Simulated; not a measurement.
**C3H5F3O: one molecule under many settings**

Aim: run C3H5F3O under a spread of inputs, and see what each costs and gives.

The runs use an electronic-structure code, Gaussian basis; the settings change from run to run.

### 1 The relaxed structure

The geometry comes from an earlier relaxation with PBE0-D4 in a triple-zeta def2 set; it is a stationary point, not always the lowest conformer.

SMILES `CC(F)(F)OCF`, 12 atoms, charge 0, spin multiplicity 1.

Atoms are counted from 1 here; the program's logs count them from 0.

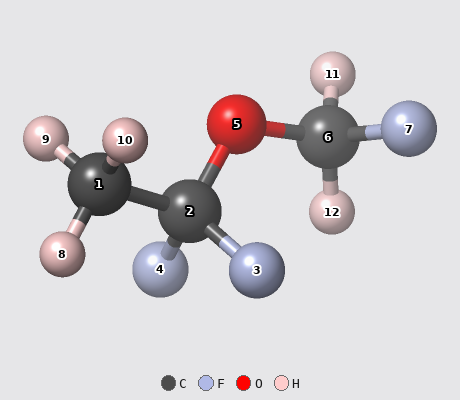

The structure; carbon dark grey, fluorine light blue, oxygen red, hydrogen pink; atoms are numbered from 1 in the order of the file.

Coordinates:

```mol
C3H5F3O
  3D, bonds by distance, orders not assigned

 12 11  0  0  0  0  0  0  0  0999 V2000
    0.7520   -0.3670    1.6119 C   0  0
    0.0428   -0.4747    0.2982 C   0  0
    0.7325   -1.2605   -0.5654 F   0  0
   -1.1613   -1.0972    0.4516 F   0  0
   -0.1536    0.7687   -0.2383 O   0  0
   -0.6811    0.8219   -1.5254 C   0  0
    0.3267    0.8941   -2.4425 F   0  0
    0.8787   -1.3643    2.0304 H   0  0
    0.1627    0.2455    2.2925 H   0  0
    1.7261    0.0946    1.4576 H   0  0
   -1.2617    1.7426   -1.5880 H   0  0
   -1.2869   -0.0588   -1.7487 H   0  0
  1  2  8  0
  2  3  8  0
  2  4  8  0
  2  5  8  0
  5  6  8  0
  6  7  8  0
  1  8  8  0
  1  9  8  0
  1 10  8  0
  6 11  8  0
  6 12  8  0
M  END
```

### 2 LC-wPBE/aug-cc-pVDZ

This run has multiplicity 3, atoms shaken by 0.08 Å, relativity set to none, high accuracy.

Contents of in.yaml:

```yaml
crystal:
  periodic: [false, false, false]
  atoms:
    - {symbol: C, position_ang: [0.658368, -0.466239, 1.672437]}
    - {symbol: C, position_ang: [0.058173, -0.621202, 0.394745]}
    - {symbol: F, position_ang: [0.814434, -1.181900, -0.520711]}
    - {symbol: F, position_ang: [-1.111319, -1.100547, 0.411785]}
    - {symbol: O, position_ang: [-0.106172, 0.820215, -0.171641]}
    - {symbol: C, position_ang: [-0.687852, 0.684081, -1.617643]}
    - {symbol: F, position_ang: [0.297898, 0.838548, -2.450997]}
    - {symbol: H, position_ang: [0.838256, -1.177816, 1.957491]}
    - {symbol: H, position_ang: [0.104713, 0.198734, 2.425081]}
    - {symbol: H, position_ang: [1.683188, 0.004232, 1.327664]}
    - {symbol: H, position_ang: [-1.208472, 1.662825, -1.544334]}
    - {symbol: H, position_ang: [-1.334699, -0.017860, -1.558897]}
basis:
  gaussian: {orbitals: aug-cc-pVDZ}
magnetization: {spin_polarized: true, initial_magnetization: 2}
hamiltonian: {xc: {name: LC-wPBE}, pseudopotentials: {relativity: none}}
accuracy: high
output: {forces: true}
```

Command:

```sh
> dft run in.yaml --threads 4 --pin off --events-out ev --progress --plain --max-ram 11315MiB
```

The log of the run, cut to the lines that bear on the results:

```text
Functional definition: LC-wPBE
  name "LC-wPBE"
  cite "Vydrov & Scuseria, J. Chem. Phys. 125, 234109 (2006) doi:10.1063/1.2409292"
  cite "Heyd & Scuseria, J. Chem. Phys. 120, 7274 (2004) doi:10.1063/1.1668634"
  cite "Ernzerhof & Perdew, J. Chem. Phys. 109, 3313 (1998) doi:10.1063/1.476928"
  cite "Perdew, Burke & Ernzerhof, Phys. Rev. Lett. 77, 3865 (1996) doi:10.1103/PhysRevLett.77.3865"
  parent pbe
[...]
4199 factors; integrals over basis functions are off by at most 3.5e-9 eV
967 factors; integrals over basis functions are off by at most 2.4e-9 eV
[...]
mean field -13371.39481438 eV, -491.3896959715 hartree, gradient 2.9e-8 eV, S^2 2.005236; 6 other end points of the search recorded, 0 dependent functions left out
[...]
reference -13371.39481438 eV, -491.3896959716 hartree; 30, 28 occupied and 176, 178 virtual orbitals, 4199 factors
Total energy: -13371.39481438 eV, -491.3896959716 hartree
Atom 0 at     0.658368    -0.466239     1.672437 Å, force    -2.686647    25.804732    -8.154379 eV/Å
Atom 1 at     0.058173    -0.621202     0.394745 Å, force     0.882346     3.496071    -0.043854 eV/Å
Atom 2 at     0.814434    -1.181900    -0.520711 Å, force     0.855012    -1.002407    -0.726497 eV/Å
Atom 3 at    -1.111319    -1.100547     0.411785 Å, force    -3.753908    -2.002595    -0.186401 eV/Å
Atom 4 at    -0.106172     0.820215    -0.171641 Å, force     3.269456    -0.047777     5.888767 eV/Å
Atom 5 at    -0.687852     0.684081    -1.617643 Å, force    -2.595487     7.374952    -5.088932 eV/Å
Atom 6 at     0.297898     0.838548    -2.450997 Å, force     2.708322    -0.805759    -1.781773 eV/Å
Atom 7 at     0.838256    -1.177816     1.957491 Å, force     6.248254   -25.135855    10.779819 eV/Å
Atom 8 at     0.104713     0.198734     2.425081 Å, force     0.778306    -0.937127    -1.451354 eV/Å
Atom 9 at     1.683188     0.004232     1.327664 Å, force    -1.820473    -0.486396     1.377266 eV/Å
Atom 10 at    -1.208472     1.662825    -1.544334 Å, force    -0.129523    -0.134786     0.083115 eV/Å
Atom 11 at    -1.334699    -0.017860    -1.558897 Å, force    -3.755657    -6.123054    -0.695776 eV/Å
Dipole moment:     0.199193    -0.279991     0.893653 e Å
```

Wall time 44 s (4 threads of Arm Neoverse V1, shared host); peak memory 1.8 GiB.

Largest force 28.055 eV/Å, dipole 4.60 D, ⟨S²⟩ 2.005.

### 3 r2SCAN50/cc-pVTZ

Options: a grid of angular degree 47.

Contents of in.yaml:

```yaml
crystal:
  periodic: [false, false, false]
  atoms:
    - {symbol: C, position_ang: [0.752039, -0.367026, 1.611912]}
    - {symbol: C, position_ang: [0.042766, -0.474675, 0.298184]}
    - {symbol: F, position_ang: [0.732529, -1.260471, -0.565440]}
    - {symbol: F, position_ang: [-1.161284, -1.097242, 0.451631]}
    - {symbol: O, position_ang: [-0.153561, 0.768723, -0.238300]}
    - {symbol: C, position_ang: [-0.681109, 0.821876, -1.525362]}
    - {symbol: F, position_ang: [0.326703, 0.894051, -2.442513]}
    - {symbol: H, position_ang: [0.878663, -1.364332, 2.030393]}
    - {symbol: H, position_ang: [0.162709, 0.245469, 2.292508]}
    - {symbol: H, position_ang: [1.726067, 0.094618, 1.457572]}
    - {symbol: H, position_ang: [-1.261734, 1.742603, -1.587953]}
    - {symbol: H, position_ang: [-1.286886, -0.058796, -1.748732]}
basis:
  gaussian: {orbitals: cc-pVTZ, final_grid: {core_spheres: 20, valence_spheres: 16, degree: 47}}
hamiltonian: {xc: {name: r2SCAN50}}
output: {forces: true}
```

Launched as before.

The log of the run, cut to the lines that bear on the results:

```text
Functional definition: r2SCAN50
  name "r2SCAN50"
  cite "Bursch, Neugebauer, Ehlert & Grimme, J. Chem. Phys. 156, 134105 (2022) doi:10.1063/5.0086040"
  cite "Furness, Kaplan, Ning, Perdew & Sun, J. Phys. Chem. Lett. 11, 8208 (2020) doi:10.1021/acs.jpclett.0c02405"
  cite "Furness, Kaplan, Ning, Perdew & Sun, J. Phys. Chem. Lett. 11, 9248 (2020) doi:10.1021/acs.jpclett.0c03077"
  parent r2scan
[...]
1603 factors; their error is unknown
[...]
mean field -13386.22815896 eV, -491.9348113304 hartree, gradient 1.2e-5 eV, S^2 0.000000; 0 other end points of the search recorded, 0 dependent functions left out
[...]
reference -13386.22816470 eV, -491.9348115415 hartree; 29, 29 occupied and 251, 251 virtual orbitals, 1603 factors
Total energy: -13386.22816470 eV, -491.9348115415 hartree
Atom 0 at     0.752039    -0.367026     1.611912 Å, force    -0.016461    -0.033140    -0.023357 eV/Å
[...]
Atom 2 at     0.732529    -1.260471    -0.565440 Å, force    -0.536401     0.585475     0.561202 eV/Å
Atom 3 at    -1.161284    -1.097242     0.451631 Å, force     0.838740     0.448383    -0.167910 eV/Å
Atom 4 at    -0.153561     0.768723    -0.238300 Å, force    -0.083491    -0.708046    -0.298156 eV/Å
Atom 5 at    -0.681109     0.821876    -1.525362 Å, force     0.285846     0.014037    -0.083175 eV/Å
Atom 6 at     0.326703     0.894051    -2.442513 Å, force    -0.578554    -0.067682     0.615408 eV/Å
Atom 7 at     0.878663    -1.364332     2.030393 Å, force    -0.050037     0.300097    -0.148060 eV/Å
Atom 8 at     0.162709     0.245469     2.292508 Å, force     0.161920    -0.190057    -0.239189 eV/Å
Atom 9 at     1.726067     0.094618     1.457572 Å, force    -0.314726    -0.144602     0.014881 eV/Å
Atom 10 at    -1.261734     1.742603    -1.587953 Å, force     0.234302    -0.335026     0.011661 eV/Å
Atom 11 at    -1.286886    -0.058796    -1.748732 Å, force     0.248930     0.296551     0.093386 eV/Å
Dipole moment:    -0.155326     0.133533     0.330522 e Å
```

Run time: 12 s. Hardware: 4 threads of Arm Neoverse V1, shared host; peak memory 0.93 GiB.

Largest force 0.972 eV/Å, dipole 1.87 D.

### 4 B97/cc-pVTZ-DK

This run has multiplicity 3, restricted open-shell orbitals, relativity set to scalar, high accuracy.

in.yaml: that of step 3 with these lines changed.

```diff
@@ -16,4 +16,5 @@
 basis:
-  gaussian: {orbitals: cc-pVTZ, final_grid: {core_spheres: 20, valence_spheres: 16, degree: 47}}
-hamiltonian: {xc: {name: r2SCAN50}}
-output: {forces: true}
+  gaussian: {orbitals: cc-pVTZ-DK}
+magnetization: {spin_polarized: false, initial_magnetization: 2}
+hamiltonian: {xc: {name: B97}, pseudopotentials: {relativity: scalar}}
+accuracy: high
```

Launched as before.

The log of the run, cut to the lines that bear on the results:

```text
Functional definition: B97
  name "B97"
  cite "Becke, J. Chem. Phys. 107, 8554 (1997) doi:10.1063/1.475007"
[...]
      + integral(e_c_pw_opposite_spin*poly(b97_u_opposite, cos0, cos1, cos2))
5114 factors; integrals over basis functions are off by at most 2.0e-8 eV
[...]
mean field -13391.15350183 eV, -492.1158143423 hartree, gradient 8.9e-8 eV, S^2 2.000000; 9 other end points of the search recorded, 0 dependent functions left out
reference -13391.15350551 eV, -492.1158144777 hartree; 30, 28 occupied and 250, 252 virtual orbitals, 5114 factors
Total energy: -13391.15350551 eV, -492.1158144777 hartree
Relativity: scalar
```

It took 3.3 min on 4 threads of Arm Neoverse V1, shared host; peak memory 3.3 GiB.

### 5 wB97X/x2c-TZVPPall

in.yaml: that of step 4 with these lines changed.

```diff
@@ -16,5 +16,3 @@
 basis:
-  gaussian: {orbitals: cc-pVTZ-DK}
-magnetization: {spin_polarized: false, initial_magnetization: 2}
-hamiltonian: {xc: {name: B97}, pseudopotentials: {relativity: scalar}}
-accuracy: high
+  gaussian: {orbitals: x2c-TZVPPall}
+hamiltonian: {xc: {name: wB97X}}
```

Same command.

The log of the run, cut to the lines that bear on the results:

```text
Functional definition: wB97X
  name "wB97X"
  cite "Chai & Head-Gordon, J. Chem. Phys. 128, 084106 (2008) doi:10.1063/1.2834918"
  cite "Becke, J. Chem. Phys. 107, 8554 (1997) doi:10.1063/1.475007"
[...]
  # The coefficients of nought are those of the uniform gas.
[...]
      + exact_x_lr(omega)
[...]
      + integral(e_c_pw_opposite_spin*poly(b97_u_opposite, 1, cos1, cos2, cos3, cos4))
1454 factors; their error is unknown
330 factors; integrals over basis functions are off by at most 7.8e-6 eV
[...]
mean field -13403.22748387 eV, -492.5595249982 hartree, gradient 3.2e-5 eV, S^2 0.000000; 0 other end points of the search recorded, 0 dependent functions left out
reference -13403.22745383 eV, -492.5595238944 hartree; 29, 29 occupied and 258, 258 virtual orbitals, 1454 factors
Total energy: -13403.22745383 eV, -492.5595238944 hartree
Relativity: scalar
```

Wall time 14 s (4 threads of Arm Neoverse V1, shared host); peak memory 0.76 GiB.

### 6 CAM-B3LYP/cc-pVDZ

Options: atoms shaken by 0.08 Å, D3(BJ) dispersion, high accuracy, the search for lower states set to full.

Contents of in.yaml:

```yaml
crystal:
  periodic: [false, false, false]
  atoms:
    - {symbol: C, position_ang: [0.881262, -0.385972, 1.516249]}
    - {symbol: C, position_ang: [-0.043270, -0.500303, 0.325207]}
    - {symbol: F, position_ang: [0.766522, -1.263684, -0.552343]}
    - {symbol: F, position_ang: [-1.049679, -1.139859, 0.405609]}
    - {symbol: O, position_ang: [-0.024008, 0.662446, -0.328786]}
    - {symbol: C, position_ang: [-0.864729, 0.792267, -1.501962]}
    - {symbol: F, position_ang: [0.465505, 1.081669, -2.473769]}
    - {symbol: H, position_ang: [0.837731, -1.521356, 2.044085]}
    - {symbol: H, position_ang: [0.192263, 0.112759, 2.214016]}
    - {symbol: H, position_ang: [1.732726, 0.042784, 1.443055]}
    - {symbol: H, position_ang: [-1.257975, 1.845718, -1.571382]}
    - {symbol: H, position_ang: [-1.251853, -0.118643, -1.717395]}
basis:
  gaussian: {orbitals: cc-pVDZ}
hamiltonian: {xc: {name: CAM-B3LYP}, dispersion: d3bj}
accuracy: high
scf: {lower_state_search: full}
output: {forces: true}
```

The command is unchanged.

The log of the run, cut to the lines that bear on the results:

```text
Functional definition: CAM-B3LYP
  name "CAM-B3LYP"
  cite "Yanai, Tew & Handy, Chem. Phys. Lett. 393, 51 (2004) doi:10.1016/j.cplett.2004.06.011"
  cite "Iikura, Tsuneda, Yanai & Hirao, J. Chem. Phys. 115, 3540 (2001) doi:10.1063/1.1383587"
  cite "Becke, Phys. Rev. A 38, 3098 (1988) doi:10.1103/PhysRevA.38.3098"
  cite "Lee, Yang & Parr, Phys. Rev. B 37, 785 (1988) doi:10.1103/PhysRevB.37.785"
  cite "Vosko, Wilk & Nusair, Can. J. Phys. 58, 1200 (1980) doi:10.1139/p80-159"
[...]
  # Exact exchange under (alpha + beta erf(omega r))/r, Becke's under what is left of 1/r.
[...]
2916 factors; integrals over basis functions are off by at most 7.4e-9 eV
476 factors; integrals over basis functions are off by at most 1.9e-9 eV
[...]
mean field -13382.80245055 eV, -491.8089188683 hartree, gradient 3.1e-8 eV, S^2 0.000000; 0 other end points of the search recorded, 0 dependent functions left out
[...]
Atom 2 at     0.766522    -1.263684    -0.552343 Å, force     0.274893    -1.502493    -0.741519 eV/Å
Atom 3 at    -1.049679    -1.139859     0.405609 Å, force    -8.253339    -3.575773     1.442548 eV/Å
Atom 4 at    -0.024008     0.662446    -0.328786 Å, force    -4.076378     3.175068    -0.625549 eV/Å
Atom 5 at    -0.864729     0.792267    -1.501962 Å, force     8.478019     4.881606     0.656230 eV/Å
Atom 6 at     0.465505     1.081669    -2.473769 Å, force    -3.763969    -0.944847     1.193566 eV/Å
Atom 7 at     0.837731    -1.521356     2.044085 Å, force     0.824312     2.915737    -1.626468 eV/Å
Atom 8 at     0.192263     0.112759     2.214016 Å, force     0.584898     0.656587     0.640463 eV/Å
Atom 9 at     1.732726     0.042784     1.443055 Å, force     6.306826     2.978208    -1.066884 eV/Å
Atom 10 at    -1.257975     1.845718    -1.571382 Å, force    -0.428658    -1.586608     0.165426 eV/Å
Atom 11 at    -1.251853    -0.118643    -1.717395 Å, force    -1.987430    -2.747954    -1.404389 eV/Å
Dipole moment:    -0.669807     0.066077     0.513593 e Å
```

Wall time 8 s (4 threads of Arm Neoverse V1, shared host); peak memory 0.68 GiB.

Largest force 12.122 eV/Å, dipole 4.07 D.

(Continued in part 2 of 2.)
